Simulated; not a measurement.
Geometry relaxation, with input and output: Ta2C

Ta2C (9 atoms in the cell), computed with DFT PBEsol, scalar-relativistic, plane waves, PAW, no spin polarisation.

The structure derives from an entry of the Crystallography Open Database. It belongs to a series of runs on one base structure; here: 0 of 6 Ta sites taken by W, cell and atoms relaxed. Figures and captions count atoms from 1; the log counts them from 0 in places.

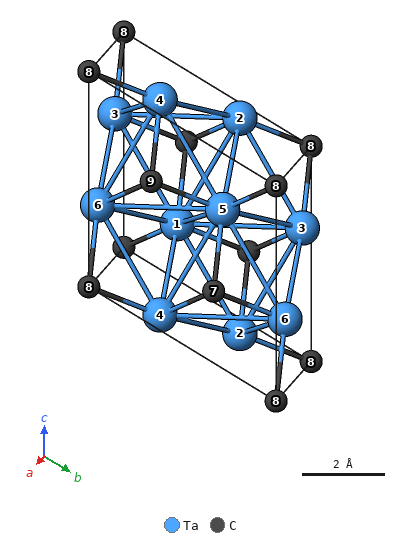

Figure 1. The starting structure (ball-and-stick view of the cell of the calculation, seen slightly off an axis; atoms are numbered from 1 in the order of the input). An atom can appear more than once, as a periodic image. Near neighbours in the periodic cell (some may lie outside the picture): Ta has 3 C at 2.18 Å and 12 Ta at 3.02 to 3.10 Å; C has 6 Ta at 2.18 Å.

**Input**
```yaml
crystal:
  lattice:
    - [0.0, 0.0, 4.9210802956]
    - [4.6429510452, 2.6806090358, 0.0]
    - [-4.6429510452, 2.6806090358, 0.0]
  atoms:
    - { symbol: Ta, position: [0.2528761939, 0.3333333333, 0.3333333333] }
    - { symbol: Ta, position: [0.2528761939, 0.6666666667, 0.0] }
    - { symbol: Ta, position: [0.2528761939, 0.0, 0.6666666667] }
    - { symbol: Ta, position: [0.7471238061, 0.3333333333, 1.0] }
    - { symbol: Ta, position: [0.7471238061, 0.6666666667, 0.6666666667] }
    - { symbol: Ta, position: [0.7471238061, 0.0, 0.3333333333] }
    - { symbol: C, position: [0.0, 0.6666666667, 0.3333333333] }
    - { symbol: C, position: [0.0, 0.0, 0.0] }
    - { symbol: C, position: [0.0, 0.3333333333, 0.6666666667] }
basis:
  ecutwfc: 420
kpoints:
  mp_grid: { grid: [8, 12, 12] }
hamiltonian:
  xc: pbesol
scf:
  occupations: { method: gaussian, width: 0.1 }
output:
  forces: true
  stress: true
  eigenvalues: true
relax:
  adjacent_minimum: "off"
  f_tol: 0.015
  max_steps: 60
  cell: { stress_tol: 0.15 }
```

Run on 2 threads of Arm Neoverse V2, 24 GiB of memory available, shared host.

Launched with:
```bash
dft run input.yaml --threads 2 --pin off --max-ram 5120MiB --backend cpu --events-out ev --progress --plain --runs-dir out
```

**Log**
```
Engine: dft, aarch64-unknown-linux-gnu
Pseudopotentials: kind: paw
Pseudopotential: Ta, paw, valence charge 13, recommended cutoff 420 eV (normal), Ta.paw
Pseudopotential: C, paw, valence charge 4, recommended cutoff 420 eV (normal), C.paw
Functional definition: PBEsol
  exchange = pbesol_x
  correlation = pbesol_c
Crystal: 9 atoms, lattice volume = 122.495 Å³
Basis set: ecut = 420 eV, 2399 PW (Γ), exchange–correlation on 72×72×72 points (8 copies of the dense FFT grid, shifted against one another)
Bands: 54, of which v1, the nominal top of the filled ones, is band 45 counted from 1 (44 counted from 0)
Symmetry: 36 space group operations
Space group: P-3m1 (ITA 164), of the structure as read, at distance tolerance 5.0e-5 Å
k-points: 131 of 1152
Non-local potential: Ta, projectors of the file, l = 0: 3, l = 1: 2, l = 2: 2, l = 3: 1
Non-local potential: C, projectors of the file, l = 0: 2, l = 1: 2, l = 2: 1
PAW form: soft (Blöchl's): semilocal exchange-correlation on the pseudo side does not see the compensation charge
PAW frozen core: Ta, regenerated for the run's functional, and the local potential with it (the file was generated under x = pbe(κ = 0.804, μ = 0.2195149727645171), c = pbe(β = 0.06672455060314922))
PAW frozen core: C, regenerated for the run's functional, and the local potential with it (the file was generated under x = pbe(κ = 0.804, μ = 0.2195149727645171), c = pbe(β = 0.06672455060314922))
PAW one-centre angular grid: Ta, 590 points (default); XC on 64 Gauss nodes
PAW one-centre angular grid: C, 110 points (default); XC on 64 Gauss nodes
Initial density: superposition of atomic densities (neutral atoms: chi_scale 0, normalization atom), corrected by the library's trained network
Initial wavefunctions: pseudopotential atomic-orbital guess
Functional: x = pbesol(κ = 0.804, μ = 0.12345679012345678), c = pbesol(β = 0.046)
SCF iter   1: F=—  HF=-59585.040709 eV  |F-HF|=—  |Δ(HF+E_count)|=         —  Δρ=5.57e-3  dr2=2.66e-2  ethr=1.77e-3  ⟨swp⟩=5.8  Hψ=27380  notcnv=0
preconditioner: auto → Kerker (q_TF=auto, 2.592 Å⁻¹)  [metal: Δε(μ)=0.048 eV  Ē_g=6.697 eV  σ=0.100 eV  W_gap=0.26  n_scr=28 (ndim 8)  ℏωp=21.7 eV  f_vac=0.000  D(μ)=1.53/eV (n_scr^D=8)]
SCF iter   2: F=—  HF=-59585.034530 eV  |F-HF|=—  |Δ(HF+E_count)|=   6.18e-3  Δρ=3.40e-3  dr2=1.10e-2  ethr=2.96e-5  ⟨swp⟩=1.7  Hψ=8650  notcnv=0  defer=2
SCF iter   3: F=—  HF=-59585.031694 eV  |F-HF|=—  |Δ(HF+E_count)|=   2.84e-3  Δρ=3.90e-4  dr2=1.39e-4  ethr=1.22e-5  ⟨swp⟩=2.0  Hψ=7976  notcnv=0  defer=2
SCF iter   4: F=—  HF=-59585.031664 eV  |F-HF|=—  |Δ(HF+E_count)|=   3.01e-5  Δρ=1.29e-4  dr2=2.86e-5  ethr=1.55e-7  ⟨swp⟩=2.2  Hψ=10184  notcnv=0  defer=2
SCF iter   5: F=—  HF=-59585.031629 eV  |F-HF|=—  |Δ(HF+E_count)|=   3.49e-5  Δρ=2.79e-5  dr2=1.04e-6  ethr=3.18e-8  ⟨swp⟩=2.0  Hψ=9407  notcnv=0  defer=2
SCF iter   6: F=-59585.031628 eV  HF=-59585.031628 eV  |F-HF|=2.03e-8  |Δ(HF+E_count)|=   2.66e-7  Δρ=5.88e-6  dr2=4.42e-8  ethr=1.11e-10  ⟨swp⟩=10.0  Hψ=31407  notcnv=0
SCF 1 converged in 6 iterations: F = -59585.031628 eV  dr2 = 4.42e-8
  greatest PAW one-centre occupation: 1.000 electrons in one spin orbital (limit 2), on the Ta atom at site 5 (counted from 0), in its partial waves of l = 0
relax step   1: F+E_penalty+E_count = -59585.03162847 eV  Δ(F+E_penalty+E_count) = +0.000e0 eV  max|allowed force component| = 9.303e-3 eV/Å  Δτ_max = 0.0000 Å  P = -0.008 GPa  Ω = 122.495 Å³  (6 SCF iters, dr2 threshold 1.00e-7 eV, accepted)
Initial density: handed on by an earlier stage of this run
Initial wavefunctions: pseudopotential atomic-orbital guess (no wavefunctions were taken with the density)
iter 1 solved again at ethr=1.08e-8 eV; its pass at ethr=3.10e-3 eV (dr2=9.68e-6 eV) is discarded
SCF iter   1: F=—  HF=-59585.031640 eV  |F-HF|=—  |Δ(HF+E_count)|=         —  Δρ=5.96e-6  dr2=4.51e-8  ethr=1.08e-8  ⟨swp⟩=4.2  Hψ=50280  notcnv=0
preconditioner: auto → Kerker (q_TF=auto, 2.592 Å⁻¹)  [metal: Δε(μ)=0.034 eV  Ē_g=6.691 eV  σ=0.100 eV  W_gap=0.19  n_scr=28 (ndim 8)  ℏωp=21.7 eV  f_vac=0.000  D(μ)=1.54/eV (n_scr^D=8)]
SCF iter   2: F=—  HF=-59585.031628 eV  |F-HF|=—  |Δ(HF+E_count)|=   1.20e-5  Δρ=3.73e-6  dr2=1.91e-8  ethr=5.01e-11  ⟨swp⟩=2.0  Hψ=9819  notcnv=0
SCF iter   3: F=—  HF=-59585.031628 eV  |F-HF|=—  |Δ(HF+E_count)|=   4.15e-9  Δρ=7.18e-7  dr2=1.00e-9  ethr=2.12e-11  ⟨swp⟩=2.0  Hψ=9135  notcnv=0
SCF iter   4: F=-59585.031628 eV  HF=-59585.031628 eV  |F-HF|=6.55e-11  |Δ(HF+E_count)|=  2.69e-10  Δρ=2.44e-7  dr2=6.75e-11  ethr=1.00e-12  ⟨swp⟩=5.8  Hψ=24937  notcnv=0
SCF 2 converged in 4 iterations: F = -59585.031628 eV  dr2 = 6.75e-11
relax step   2: F+E_penalty+E_count = -59585.03162848 eV  Δ(F+E_penalty+E_count) = -1.091e-8 eV  max|allowed force component| = 9.403e-3 eV/Å  Δτ_max = 0.0000 Å  P = -0.007 GPa  Ω = 122.495 Å³  stress off target by 1.42e-2 GPa  SCF on the basis re-selected at this cell (its energy is not comparable with the rows above)  (4 SCF iters)
```

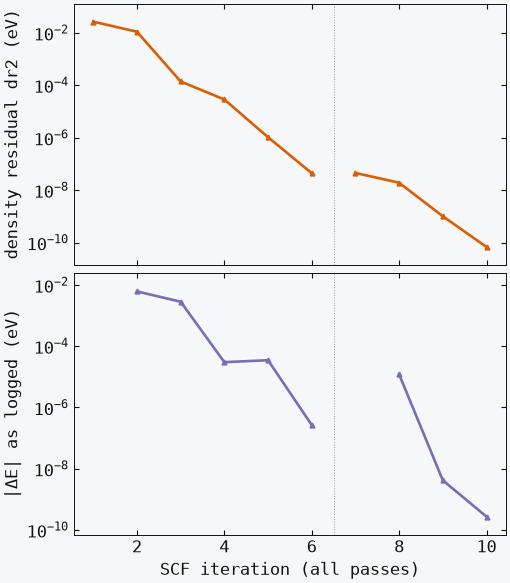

Figure 2. Convergence of the self-consistent field: density residual dr2 and size of the energy change against the SCF iteration. The dotted lines part the SCF passes of the relaxation: geometry steps, rejected trials and re-solves on a re-selected basis. The passes take 6 and 4 iterations.

```
basis re-selected at this cell: Δ(F+E_penalty+E_count) = -1.091e-8 eV, ΔP = +0.000 GPa vs the last step (what re-selecting the basis moved, of the pressure what is left beyond the Pulay correction that the steps carried, after the strain that the cell walked since its last selection, with what the two solves' SCF thresholds leave and, on support functions, any second-order correction that the steps lacked; it is no measure of the basis error at this ecutwfc). This SCF's stress stands 1.42e-2 GPa from its target on what of the cell is left free (relax.cell.stress_tol is 1.50e-1 GPa) and its largest allowed force component is 9.40e-3 eV/Å (relax.f_tol is 1.50e-2 eV/Å): within both
SCF converged after 4 iterations
Free energy (F): -59585.031628 eV
Harris-Foulkes:  -59585.031628 eV  (|F-HF|=6.55e-11)
Internal energy: -59585.023919 eV  (E = F + TS)
E sigma→0 (E₀):  -59585.027774 eV
Entropy (-TS):   -0.007710 eV (-0.857 meV/atom)
Fermi energy:    18.582199 eV
--- Per-component energies (eV) ---
  E_band       = -562.443698
  E_kinetic    = 2467.496498
  E_local      = -3529.639951  (includes V_loc(G=0)·N_el)
  E_nonlocal   = 181.551150
  E_hartree    = 1218.950418
  E_xc         = -1450.217731
  E_vxc        = -1407.476756  (∫ρ·V_xc dr)
  E_paw        = -49921.253313  (= ΣΔE_a)
  E_vpaw       = -712.276280  (= ΣTr[D̂ρ^β])
  E_aug_tail   = 0.000800  (compensation charges beyond the density's cutoff)
  E_ewald      = -8553.256971
  E_core_change = 1.345180  (= ΣΔE_core)
  E_smearing   = -0.007710  (= −TS)
  E_closure    = -0.000000  (closes the sum)
  Σ components = -59585.031628   (vs F -59585.031628, Δ=0.00e0)
--- Forces (eV/Å), atoms counted from 1 ---
  atom   1  Ta    -0.00000000    -0.00000000     0.00940266
  atom   2  Ta     0.00000000    -0.00000000     0.00940266
  atom   3  Ta     0.00000000    -0.00000000     0.00940266
  atom   4  Ta     0.00000000     0.00000000    -0.00940266
  atom   5  Ta     0.00000000     0.00000000    -0.00940266
  atom   6  Ta    -0.00000000     0.00000000    -0.00940266
  atom   7  C      0.00000000     0.00000000     0.00000000
  atom   8  C      0.00000000     0.00000000     0.00000000
  atom   9  C      0.00000000     0.00000000     0.00000000
  max |Σ_I F_I| component: 1.04e-17 eV/Å
--- Stress (GPa, compression-positive) ---
       -0.014226      -0.000000       0.000000
       -0.000000      -0.014226      -0.000000
        0.000000      -0.000000       0.006510
  P = ⅓ Tr σ = -0.0073 GPa (-0.073 kbar)
--- Band table (eV; the first three rows and the last of 131) ---
  k-point 0: bands = ["-49.1429", "-49.0707", "-49.0637", "-49.0637", "-49.0637", "-49.0637", "-16.1647", "-15.9894", "-15.9894", "-15.8000", "-15.8000", "-15.8000", "-15.8000", "-15.6801", "-15.6801", "-15.6004", "-15.6004", "-15.6004", "-15.6004", "-15.4495", "-15.4495", "-15.3329", "-15.3329", "-15.2465", "5.5873", "7.5038", "7.5038", "11.7010", "13.2340", "13.2340", "13.2340", "13.2340", "14.7167", "14.7167", "14.9734", "14.9734", "15.5892", "16.0212", "16.0212", "16.7940", "16.7940", "16.7940", "16.7940", "18.5742", "19.0959", "19.0959", "19.7179", "19.7179", "20.9701", "20.9701", "21.1735", "21.1735", "21.1735", "21.1735"]
  k-point 1: bands = ["-49.1417", "-49.0702", "-49.0680", "-49.0675", "-49.0606", "-49.0603", "-16.1580", "-15.9968", "-15.9920", "-15.8276", "-15.8083", "-15.7975", "-15.7740", "-15.6574", "-15.6548", "-15.6487", "-15.6402", "-15.5586", "-15.5538", "-15.4639", "-15.4550", "-15.3470", "-15.3343", "-15.2490", "5.6332", "7.4919", "7.4942", "11.7684", "12.9380", "12.9601", "13.5010", "13.5167", "14.6668", "14.6699", "14.6809", "14.9823", "15.7863", "15.9678", "15.9921", "16.6829", "16.7027", "16.8980", "16.9618", "18.6404", "18.8569", "19.1632", "19.5626", "19.6067", "20.8986", "20.9769", "21.1020", "21.1236", "21.5437", "21.6477"]
  k-point 2: bands = ["-49.1381", "-49.0736", "-49.0714", "-49.0687", "-49.0586", "-49.0579", "-16.1385", "-16.0181", "-15.9885", "-15.8563", "-15.8389", "-15.7674", "-15.7346", "-15.7003", "-15.6844", "-15.6135", "-15.5878", "-15.5242", "-15.5063", "-15.5039", "-15.4740", "-15.3848", "-15.3404", "-15.2564", "5.7662", "7.4502", "7.4694", "11.9646", "12.6185", "12.7134", "13.7474", "13.7947", "14.1770", "14.5461", "14.5591", "14.9989", "15.7673", "15.9366", "16.0225", "16.5796", "16.6306", "17.0064", "17.2545", "18.3266", "18.7661", "19.3106", "19.3598", "19.4133", "20.7951", "21.0749", "21.4128", "21.4453", "21.6381", "21.9022"]
  k-point 130: bands = ["-49.0786", "-49.0786", "-49.0786", "-49.0776", "-49.0776", "-49.0776", "-16.0189", "-16.0189", "-16.0189", "-15.9669", "-15.9669", "-15.9669", "-15.5068", "-15.5068", "-15.5068", "-15.5036", "-15.5036", "-15.5036", "-15.4909", "-15.4909", "-15.4909", "-15.4863", "-15.4863", "-15.4863", "6.9863", "6.9863", "6.9863", "12.2209", "12.2209", "12.2209", "13.8546", "13.8546", "13.8546", "15.0154", "15.0154", "15.0154", "16.0726", "16.0726", "16.0726", "16.3644", "16.3644", "16.3644", "17.7576", "17.7576", "17.7576", "20.0131", "20.0131", "20.0131", "20.4111", "20.4111", "20.4111", "21.7382", "21.7382", "21.7382"]
--- Relaxed structure (1 steps of the walk, 1 accepted, 1 SCFs on fresh bases) ---
  F+E_penalty+E_count = -59585.03162848 eV   max|allowed force component| = 9.403e-3 eV/Å   (the final SCF, on the basis selected at the relaxed cell)
  cell:  # Å, volume = 122.4949 Å³
    - [0.0, 0.0, 4.9210802956]
    - [4.64295104521691, 2.680609035790237, 0.0]
    - [-4.64295104521691, 2.680609035790237, 0.0]
  atoms:
    - { symbol: Ta, position: [0.25287619389999993, 0.3333333333333333, 0.3333333333333333] }
    - { symbol: Ta, position: [0.25287619389999993, 0.6666666666666666, 0.0] }
    - { symbol: Ta, position: [0.25287619389999993, 0.0, 0.6666666666666666] }
    - { symbol: Ta, position: [0.7471238060999998, 0.3333333333333333, 1.0] }
    - { symbol: Ta, position: [0.7471238060999998, 0.6666666666666666, 0.6666666666666666] }
    - { symbol: Ta, position: [0.7471238060999998, 0.0, 0.3333333333333333] }
    - { symbol: C, position: [0.0, 0.6666666666666666, 0.33333333333333337] }
    - { symbol: C, position: [0.0, 0.0, 0.0] }
    - { symbol: C, position: [0.0, 0.33333333333333337, 0.6666666666666666] }
```

**Trajectory as extended XYZ (Å, eV, eV/Å), 2 frames, from step=1 to step=2**
```
9
Lattice="0.0000 0.0000 4.9211 4.6430 2.6806 0.0000 -4.6430 2.6806 0.0000" Properties=species:S:1:pos:R:3:forces:R:3 step=1 energy=-59585.03163 pressure_GPa=-0.01
Ta    0.0000    1.7871    1.2444    0.0000   0.0000   0.0093
Ta    3.0953    1.7871    1.2444    0.0000   0.0000   0.0093
Ta   -3.0953    1.7871    1.2444    0.0000   0.0000   0.0093
Ta   -3.0953    3.5741    3.6767    0.0000   0.0000  -0.0093
Ta    0.0000    3.5741    3.6767    0.0000   0.0000  -0.0093
Ta   -1.5476    0.8935    3.6767    0.0000   0.0000  -0.0093
C     1.5476    2.6806    0.0000    0.0000   0.0000   0.0000
C     0.0000    0.0000    0.0000    0.0000   0.0000   0.0000
C    -1.5476    2.6806    0.0000    0.0000   0.0000   0.0000
9
Lattice="0.0000 0.0000 4.9211 4.6430 2.6806 0.0000 -4.6430 2.6806 0.0000" Properties=species:S:1:pos:R:3:forces:R:3 step=2 energy=-59585.03163 pressure_GPa=-0.01
Ta    0.0000    1.7871    1.2444    0.0000   0.0000   0.0094
Ta    3.0953    1.7871    1.2444    0.0000   0.0000   0.0094
Ta   -3.0953    1.7871    1.2444    0.0000   0.0000   0.0094
Ta   -3.0953    3.5741    3.6767    0.0000   0.0000  -0.0094
Ta    0.0000    3.5741    3.6767    0.0000   0.0000  -0.0094
Ta   -1.5476    0.8935    3.6767    0.0000   0.0000  -0.0094
C     1.5476    2.6806    0.0000    0.0000   0.0000   0.0000
C     0.0000    0.0000    0.0000    0.0000   0.0000   0.0000
C    -1.5476    2.6806    0.0000    0.0000   0.0000   0.0000
```

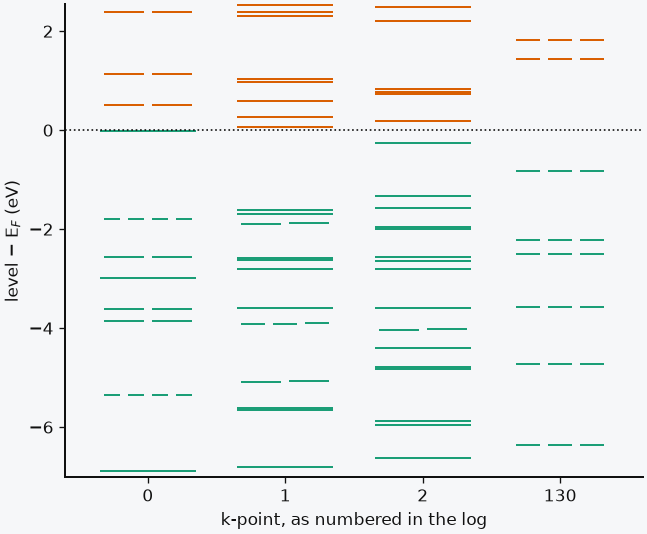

Figure 3. Kohn–Sham levels near the Fermi level (dotted) at the few k-points that the log prints; levels within 0.02 eV of each other stand side by side. The system is metallic on the full mesh.

**Key numbers**

| quantity | value |
| --- | --- |
| outcome | converged |
| space group (tolerance 0.01 Å) | P-3m1 (164) |
| electrons treated | 90 |
| free energy | −59585.0316 eV |
| Fermi energy | 18.582 eV |
| gap on the k-point mesh | none (metallic) |
| pressure | −0.01 GPa |
| final volume | 122.49 Å³ |
| largest force (length of the vector) at the end | 0.009 eV/Å |
| final cell | a = 4.921 Å, b = 5.361 Å, c = 5.361 Å, α = 120.00°, β = 90.00°, γ = 90.00° |
| wall time | 45 s (CPU time 89 s) |
| peak memory | 0.83 GiB |

**Remarks**

Spin–orbit coupling is left out, which matters for Ta.
